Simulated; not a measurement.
**Single-point calculation of CH$_{5}$FS$_{2}$Si**

CH$_{5}$FS$_{2}$Si, computed with RKS PBE0-D4/def2-TZVPP.

The geometry comes from this level: PBE0-D4/def2-TZVP.

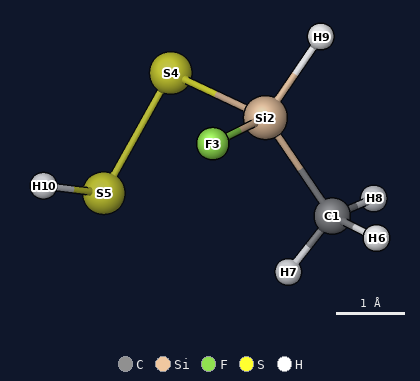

**Figure 1.** The structure as given in the input (ball-and-stick view, seen at a tilt; atoms are numbered from 1 in the order of the input). Bond lengths as drawn: C–H 1.09 Å, C–Si 1.85 Å, F–Si 1.60 Å, H–S 1.35 Å, H–Si 1.48 Å, S–S 2.07 Å and S–Si 2.14 Å.

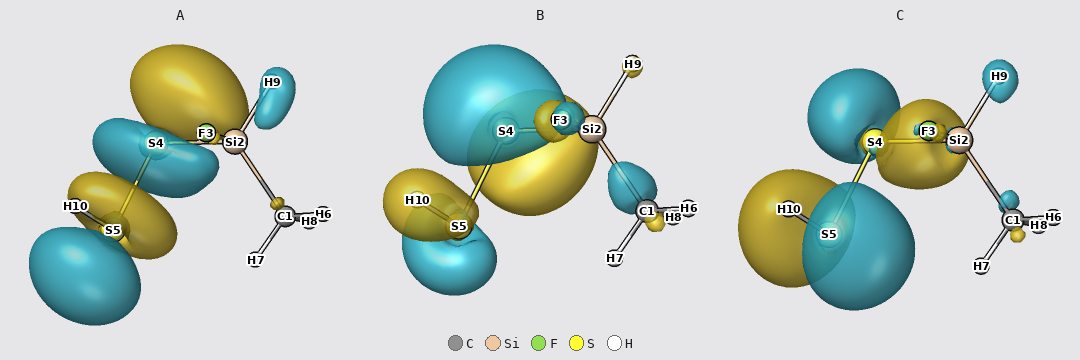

**Figure 2.** Three frontier orbitals at ±0.1 Å⁻³ᐟ² (yellow and cyan are the two phases). B is the HOMO−1 (−7.73 eV). C is the HOMO (−7.30 eV). By Hirshfeld shares it lies mainly on S5 (60 %) and S4 (25 %); π-antibonding (π*) across S5–S4. A is the LUMO (−1.26 eV). By Hirshfeld shares it lies mainly on S5 (45 %), S4 (40 %) and Si2 (10 %). The HOMO–LUMO gap is 6.04 eV between the orbital energies.

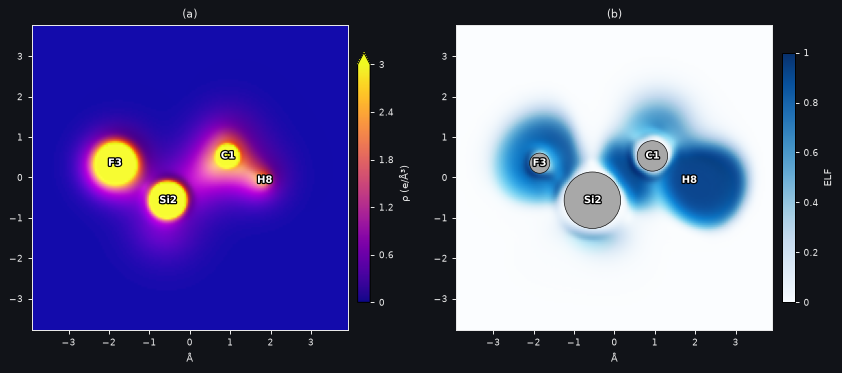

**Figure 3.** (a) total electron density; (b) electron localisation function on the plane of atoms Si2, C1 and H8. Grey discs, where drawn, cover atomic cores. Atoms in the plane: C, Si, F and H. Si–F (1.60 Å): ρ is about 1.2 e/Å³ halfway; the ELF peaks at about 0.85 between the atoms.

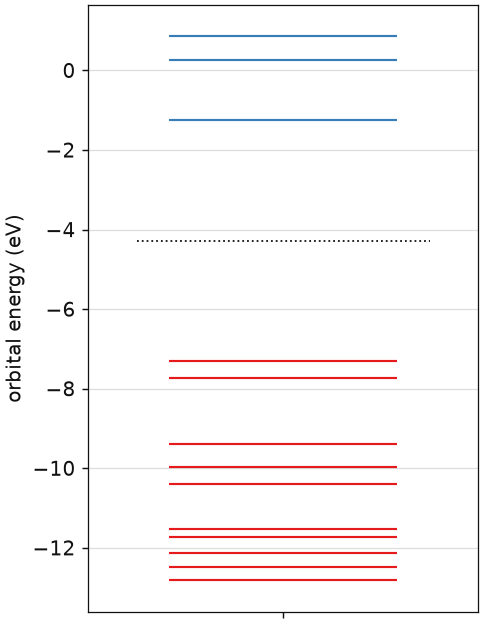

**Figure 4.** Orbital energies near the frontier; the dotted line parts filled from empty levels, and levels within 0.02 eV of each other stand side by side. Highest filled −7.30 eV, lowest empty −1.26 eV, 6.04 eV apart.

The input that produced these results follows, with the program's output.

Input file:
```yaml
crystal:
  periodic: [false, false, false]
  atoms:
    - {symbol: C, position_ang: [-0.829045, -0.496278, 1.057387]}
    - {symbol: Si, position_ang: [0.534973, -0.742770, -0.163231]}
    - {symbol: F, position_ang: [1.886630, -0.157673, 0.464160]}
    - {symbol: S, position_ang: [0.171891, 0.195593, -2.046834]}
    - {symbol: S, position_ang: [-0.201612, 2.116865, -1.381611]}
    - {symbol: H, position_ang: [-0.559840, -0.947558, 2.015656]}
    - {symbol: H, position_ang: [-1.019683, 0.566911, 1.214080]}
    - {symbol: H, position_ang: [-1.746373, -0.966129, 0.695762]}
    - {symbol: H, position_ang: [0.772903, -2.166096, -0.508714]}
    - {symbol: H, position_ang: [1.073255, 2.545935, -1.343656]}
basis:
  gaussian: {orbitals: def2-TZVPP}
hamiltonian: {xc: pbe0, dispersion: d4}
output: {orbitals: {seedname: orbitals}}
```

Launch command:
```bash
dft run in.yaml --threads 4 --pin off --events-out ev --progress --plain --max-ram 10444MiB
```

Log:
```
Functional definition: PBE0
  name "PBE0"
  cite "Adamo & Barone, J. Chem. Phys. 110, 6158 (1999) doi:10.1063/1.478522"
  cite "Perdew, Burke & Ernzerhof, Phys. Rev. Lett. 77, 3865 (1996) doi:10.1103/PhysRevLett.77.3865"
  parent pbe
  parameter a = 0.25
  parameter kappa = 0.804
  parameter beta = 0.06672455060314922
  exchange = (1 - a)*pbe_x(kappa = kappa, mu = beta*pi^2/3) + a*exact_x
  correlation = pbe_c(beta = beta)
1552 factors; their error is unknown
mean field evaluation 1: about -33368.6962 eV, gradient 5.5e1 eV
mean field evaluation 2: about -33366.0409 eV, gradient 6.5e1 eV
mean field evaluation 4: about -33374.6799 eV, gradient 3.4e0 eV
mean field evaluation 8: about -33374.7042 eV, gradient 5.3e-2 eV
mean field evaluation 16: about -33374.7452 eV, gradient 8.2e-5 eV
mean field -33374.74521543 eV, -1226.4992644522 hartree, gradient 8.2e-5 eV, S^2 0.000000; 0 other end points of the search recorded, 0 dependent functions left out
reference -33374.74524502 eV, -1226.4992655397 hartree; 33, 33 occupied and 225, 225 virtual orbitals, 1552 factors
Total energy: -33374.98850433 eV, -1226.5082051543 hartree
```

Key numbers:

- outcome: converged
- total energy: −33374.9885 eV
- mean-field energy: −33374.7452 eV
- dispersion energy: −0.2433 eV
- SCF solution under orbital rotations: stable
- HOMO: −7.30 eV
- LUMO: −1.26 eV
- hardware: 4 threads of AMD EPYC, 23 GiB of memory available, shared host
- wall time: 3.2 s (CPU time 12 s)
- peak memory: 0.78 GiB
